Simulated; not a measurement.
# Charge state 0 of Si_N in GaN (P6_3mc), part 2 of 2

How does the lattice of GaN (P6_3mc) respond to Si_N at charge 0, and which states lie at the filling edge? The model is a cell of 72 host atoms with 1 N taken out and 1 Si put in.

Plane-wave PAW DFT, r2SCAN; relaxation and single points of a defect supercell.

So far: The starting structure; Relaxing the atoms, r2SCAN.

### 3. Levels and charges at this geometry

Level of this step: plane-wave PAW DFT, r2SCAN; single point of a neutral defect supercell on the structure relaxed with r2SCAN; PAW set soft_1.

Defect states can disperse in a cell of this size, so the energy is taken again at a 2×2×2 shifted mesh, on the relaxed structure. This run also reports how far each state near the gap is spread, and the spin density at the nuclei.

The sampling is now a 2×2×2 shifted mesh.

The input, q0_M1.point/input.yaml:

```yaml
crystal:
  checkpoint: "../q0_M1.relax.run"
  host: checkpoint
basis:
  ecutwfc: 500
  xc_grid: 2
hamiltonian:
  xc: r2scan
  pseudopotentials: { kind: paw, paw: { folder: soft_1 } }
kpoints:
  mp_grid: { grid: [2, 2, 2], shift: [0.5, 0.5, 0.5] }
magnetization:
  spin_polarized: true
  initial_magnetization: 1
  spin_locking: { lock_magnetization: hard }
scf:
  occupations: { method: fermi_dirac, width: 0.01 }
  max_iter: 60
output:
  forces: true
  eigenvalues: true
  charged_corrections:
    epsilon: [5.83, 5.83, 6.02]
    static_epsilon: [10.1, 10.1, 11.19]
    defect_position: [0.555556, 0.444444, 0.437947]
  eigenstates: { localisation: true }
  populations: true
  efg: {}
checkpoint:
  read: "../q0_M1.relax.run"
  write: "../q0_M1.point.run"
  compress: false
  write_wavefunctions: false
  write_every: 100000
```

Launch:

```sh
> dft run input.yaml --threads 4 --pin off --max-ram 15073MiB --backend cpu --events-out ev --progress --plain --runs-dir out
```

Numbers of over 12 decimals in the logs are rounded to 6 here.

What it wrote:

```text
[...]
crystal.checkpoint: the structure is that of <dir>, a `relax` run, at its step 7: its result, under r2scan at a charge of 0 e; 72 atoms read, 0 with a starting moment; crystal.structure_sha256 for this input is
[...]
Crystal: 72 atoms, lattice volume = 818.845 Å³
Basis set: ecut = 500 eV, 20899 PW (Γ), exchange–correlation on 144×144×160 points (8 copies of the dense FFT grid, shifted against one another)
Bands: 396, of which v1, the nominal top of the filled ones, is band 324 counted from 1 (323 counted from 0)
Symmetry: 1 space group operations
[...]
k-points: 4 of 8 (time reversal used)
[...]
Stability of the state it starts from, as read at its close in the collinear treatment: not read, because the mixer in use, unlike msr1, does not test its closes by its own steps (another_mixer); its run was given moments
Starting moments: Σ|m| = 1 μB on 72 of 72 sites; this step starts from the density that it was given
[...]
SCF iter  14: F=-150597.981368 eV  HF=-150597.981368 eV  |F-HF|=1.75e-9  |Δ(HF+E_count)|=   2.68e-9  Δρ=3.78e-7 (↑3.78e-7 ↓3.44e-7)  dr2=2.51e-9  dr2_τ=2.30e-11  dr2_m=1.83e-10  M=1.000 μB ∫|m|=1.166 μB  ethr=3.89e-12  ⟨swp⟩=5.0  Hψ=10698  notcnv=0
SCF 1 converged in 14 iterations: F = -150597.981368 eV  dr2 = 2.51e-9
[...]
this state was not tested for a lower state beside it, because the mixer in use, unlike msr1, does not test its closes by its own steps (another_mixer; see scf.mixing.algorithm and scf.lower_state_search)
SCF converged after 14 iterations
Magnetization: 1.0000 μB (324.0000 up, 323.0000 down)
Absolute magnetization: 1.1715 μB (∫|ρ↑−ρ↓|, with the PAW one-centre terms)
[...]
Per-site moments (μB) at R_I (Å): [(6.853484897644796e-5, 0.801412), (-0.0002312, 0.799994), (-0.00130002, 0.781992), [... 69 left out ...]
Free energy (F): -150597.981368 eV
[...]
Internal energy: -150597.981365 eV  (E = F + TS)
E sigma→0 (E₀):  -150597.981366 eV
Entropy (-TS):   -0.000003 eV (-0.000 meV/atom)
Fermi energy:    10.804528 (↑ 11.736878, ↓ 10.804528) eV
[...]
--- Forces (eV/Å), atoms counted from 1 ---
  atom   1  Ga    -0.01716826    -0.01749229     0.00636091
  atom   2  Ga     0.00648451    -0.01599467    -0.00119352
  [... 8 atoms left out ...]
  atom  11  N      0.02498956     0.01407453    -0.00017282
  [... 14 atoms left out ...]
  atom  26  Ga    -0.00717623    -0.00020573    -0.00704778
  atom  27  N      0.02099770    -0.01013056    -0.00929192
  [... 5 atoms left out ...]
  atom  33  Ga    -0.01474140     0.00497042    -0.00776655
  atom  34  Ga    -0.03254158     0.01072203     0.00850840
  atom  35  Si     0.06685961    -0.02310170     0.01206742
  [... 1 atom left out ...]
  atom  37  Ga     0.00259821    -0.00137011     0.00814882
  [... 5 atoms left out ...]
  atom  43  N      0.00169823    -0.03145736     0.00236091
  [... 14 atoms left out ...]
  atom  58  Ga    -0.01377780    -0.01373838    -0.01304572
  atom  59  N      0.02649260    -0.00902689     0.00508586
  [... 13 atoms left out ...]
  max |Σ_I F_I| component: 3.42e-3 eV/Å
--- PAW observables at the nuclei: V_zz in 10²¹ V/m², potentials from the cell's mean, atoms counted from 1 ---
  [... 20 lines on atoms farther from the defect left out ...]
  atom  11  N  V_zz =    +0.841104   η = 0.2619   by run symmetry: allowed
            electrostatic potential = -517.920169 V   contact ρ = 1412.622556 e/Å³   contact ρ_s (e/Å³): all electrons +0.284385, valence +0.369291
  [... 28 lines on atoms farther from the defect left out ...]
  atom  26  Ga V_zz =    +3.112773   η = 0.6495   by run symmetry: allowed
[...]
atom  27  N  V_zz =    +0.779288   η = 0.7116   by run symmetry: allowed
[...]
atom  33  Ga V_zz =    -3.556702   η = 0.4726   by run symmetry: allowed
[...]
atom  34  Ga V_zz =    +4.902571   η = 0.4603   by run symmetry: allowed
[...]
atom  35  Si V_zz =    +9.591665   η = 0.0667   by run symmetry: allowed
[...]
atom  37  Ga V_zz =    +1.588931   η = 0.6684   by run symmetry: allowed
[...]
atom  43  N  V_zz =    +0.829864   η = 0.1967   by run symmetry: allowed
[...]
atom  58  Ga V_zz =    +3.207130   η = 0.7491   by run symmetry: allowed
[...]
atom  59  N  V_zz =    +0.801572   η = 0.7799   by run symmetry: allowed
[...]
--- Band table (eV; the first three rows and the last of 8) ---
[...]
[... further k-points left out ...]
--- Löwdin populations: 72 sites ---
  site symbol       q [e]    m [muB]
     0     Ga     12.1356     0.0003
     1     Ga     12.1331    -0.0025
  [... 8 atoms left out ...]
    10      N      5.7997     0.0799
  [... 14 atoms left out ...]
    25     Ga     12.3592     0.0264
    26      N      5.7997     0.0740
  [... 5 atoms left out ...]
    32     Ga     12.3602    -0.0098
    33     Ga     12.3141     0.1001
    34     Si      4.2039     0.4505
  [... 1 atom left out ...]
    36     Ga     12.1317    -0.0031
  [... 5 atoms left out ...]
    42      N      5.7993     0.0818
  [... 14 atoms left out ...]
    57     Ga     12.3608     0.0234
    58      N      5.8002     0.0717
  [... 13 atoms left out ...]
  spilling = 0.001764 (of n_electrons = 647.000000)
```

It took 7 min on 4 threads of Intel Xeon 6975P-C (Granite Rapids), shared host; peak memory 8.1 GiB; 26 min of CPU time.

Under r2SCAN at a 2×2×2 shifted mesh the largest force component on this structure is 0.07 eV/Å.

States next to the filling edge at the first k-point, on the run's own zero (eigenstates.tsv). The participation number counts the atoms that a state is spread over, of 72; bands count from 0.

```
spin  band  energy (eV)  occupation  participation  largest share on  share
down   317        8.915        1.00           41.5               N44   0.05
down   318        8.955        1.00           39.7               N44   0.04
down   319        9.136        1.00           42.6               N20   0.04
down   320        9.200        1.00           41.7               N52   0.04
down   321       10.135        1.00            8.2              Si35   0.30
down   322       10.306        1.00            8.6              Si35   0.29
down   323       10.982        0.00            7.3              Si35   0.31
down   324       13.502        0.00           68.5               N19   0.02
down   325       14.224        0.00           58.5              Ga34   0.04
down   326       14.236        0.00           60.0               N19   0.03
down   327       14.423        0.00           64.3              Si35   0.03
  up   318        8.938        1.00           40.0               N63   0.04
  up   319        9.122        1.00           42.6               N20   0.04
  up   320        9.180        1.00           41.2               N52   0.04
  up   321        9.969        1.00            9.0              Si35   0.29
  up   322       10.158        1.00            8.8              Si35   0.29
  up   323       10.209        1.00            8.8              Si35   0.28
  up   324       13.487        0.00           68.4               N19   0.02
  up   325       14.194        0.00           56.5              Ga34   0.05
  up   326       14.216        0.00           56.3              Ga26   0.04
  up   327       14.402        0.00           64.2              Si35   0.03
  up   328       14.492        0.00           65.4               Ga5   0.03
```

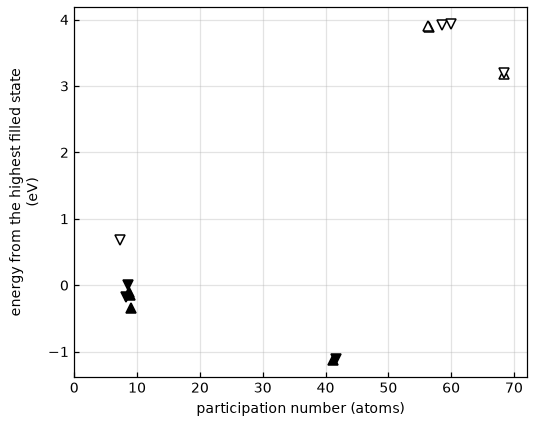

States next to the filling edge at the first k-point: energy against spread. Filled marks are occupied, open marks empty; triangles up and down are the spins.

Under r2SCAN at the first k-point of a 2×2×2 shifted mesh, the highest filled state is spin down, spread over 9 of 72 atoms, and the lowest empty one, 0.68 eV above it, is spin down, spread over 7 of 72 atoms.

Löwdin populations of the atoms near the centre, and their excess over far atoms of the same element, which can also hold differences between inequivalent host sites (the log counts sites from 0):

```
atom  distance from the centre (Å)  electrons  excess
Si35                          0.07      4.204       -
Ga26                          2.19     12.359   0.210
Ga58                          2.19     12.361   0.212
Ga34                          2.23     12.314   0.165
Ga33                          2.27     12.360   0.211
Ga37                          3.19     12.132  -0.018
 N27                          3.21      5.800  -0.022
 N59                          3.21      5.800  -0.022
```

The largest moments in the atoms' spheres: Si35 0.16, N43 0.07, N11 0.06, N27 0.06, N59 0.06, Ga34 0.03 μB.

Isotropic hyperfine couplings from the contact spin densities (Fermi contact term with core polarisation, no dipolar part), the largest:

```
atom  isotope  distance from the centre (Å)  contact spin density (e/Å³)  A (MHz)
Ga34     69Ga                          2.23                         1.20    190.8
Si35     29Si                          0.07                        0.434    -57.2
Ga33     69Ga                          2.27                       -0.324    -51.7
Ga26     69Ga                          2.19                        0.271     43.1
Ga42     69Ga                          4.90                        0.247     39.4
Ga10     69Ga                          4.90                        0.237     37.8
Ga58     69Ga                          2.19                        0.222     35.4
Ga50     69Ga                          3.71                      -0.0980    -15.6
 N27      14N                          3.21                        0.297     14.2
 N43      14N                          3.22                        0.294     14.1
```

From the caveats of place-levels on the r2SCAN run of this state at a 2×2×2 shifted mesh, each cut to its opening words:

- charge 0 (1 μB): its displacements don't fall off away from the defect: farther atoms stand 0.026 Å off the host's places
- charge 0 (1 μB): flagged: stability check not made

### 4. Results

| Item | Value |
| --- | --- |
| charge | 0 |
| total moment | 1.00 μB, locked in the input |
| energy gained in the first finished relaxation of this state as set up | 5.50 eV, from the randomly displaced start |
| largest displacement from the ideal sites | 0.32 Å |
| neighbours of Si35 | Ga 2.21, Ga 2.21, Ga 2.21, Ga 2.26, N 3.21, N 3.21, N 3.22, N 3.22, N 3.23, Ga 3.25, N 3.27, N 3.27, N 3.27, N 3.27 Å |
| move of Si35 off its site | 0.07 Å |
| highest filled state at the first k-point | spin down, spread over 9 of 72 atoms |
| lowest empty state at the first k-point | 0.68 eV above it, spin down, spread over 7 of 72 atoms |
| largest contact hyperfine coupling | 191 MHz (69Ga, Ga34) |

What this shows: At charge 0 the cell relaxes by 5.50 eV from its start (a figure that depends in part on that start) in its first finished relaxation; after the last one (r2SCAN) atoms stand up to 0.32 Å from the ideal sites; at the first k-point the highest filled state is spread over 9 of 72 atoms and the lowest empty one lies 0.68 eV above it. place-levels (r2SCAN) holds charge 0 at 1 μB, and puts (+1/0) at 0.70 eV and (0/−1) at 1.38 eV above the valence top, with a gap of 2.35 eV. The energy fell by 5.504 eV from the randomly displaced start; against the sites as typed, Ga33 ends farthest off, by 0.32 Å, once the mean shift is taken out. Keep in mind: r2SCAN makes the gap too small and tends to spread out bound carriers.

[Logs are printed without paths, hosts, clocks, repeated set-up lines and the standing remarks that a program may print on its own settings, such as how far it seeks lower states.]

[Hosts, paths, dates, database ids (printed as entryN), source tags and the programs' standing remarks are cut or masked in the printed files.]

[A defect's name tells the site on which it was built; relaxed atoms can leave that site.]

[For some hosts the program warned that the k-mesh of the response run may be too coarse for force constants and the static dielectric constant; such warnings are not shown here.]
